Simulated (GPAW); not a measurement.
# XANES of CdS at the S K edge

Hawleyite (CdS), cubic, space group F4̄3m (No. 216); a = 5.833 Å. The absorbing S atom has four Cd at 2.53 Å as nearest neighbours. GPAW gave the spectrum, with PBE and dipole transitions into the empty bands. One of the 8 atoms of the repeated cell carries a full core hole. Each line is drawn as a Gaussian of 0.9 eV full width that widens to 3.5 eV at 25 eV.

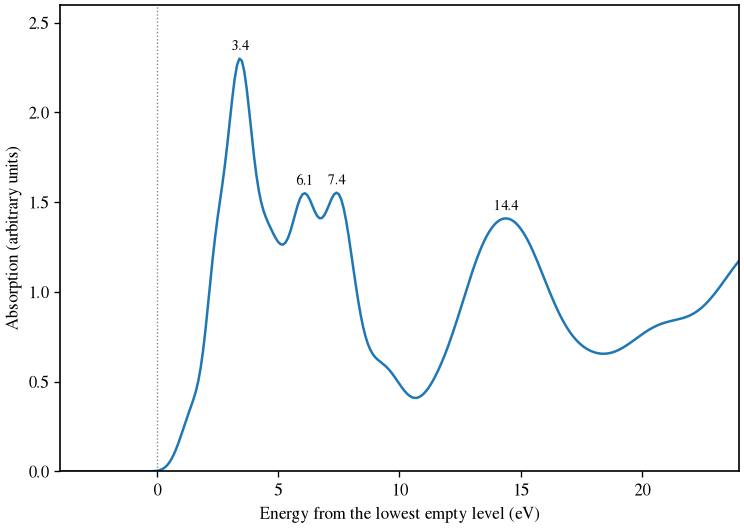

Since the electron starts in a 1s level, only empty states of p character at the S atom show. The strongest maximum lies 3.4 eV above the lowest empty level; further maxima stand at 6.1 eV, 7.4 eV and 14.4 eV (67 %, 67 % and 61 % of its height). It climbs through half its greatest height at 2.3 eV. With holes 5.8 Å apart the shape may not be converged with the size of the cell.

Unless a measurement is named, the values are calculated.

Wall times of the underlying runs (GPAW, PBE, CdS, cutoff 430 eV), all on 4 MPI ranks of AMD EPYC 9R14 (Zen 4), shared host:

| run | atoms | k-mesh | spectrum's k-mesh | empty bands | core hole | wall time |
| --- | --- | --- | --- | --- | --- | --- |
| SCF | 2 | 7×7×7 | – | – | – | 3.9 s |
| core-level spectrum | 8 | 3×3×3 | 4×4×4 | 121 | FCH | 27 s |
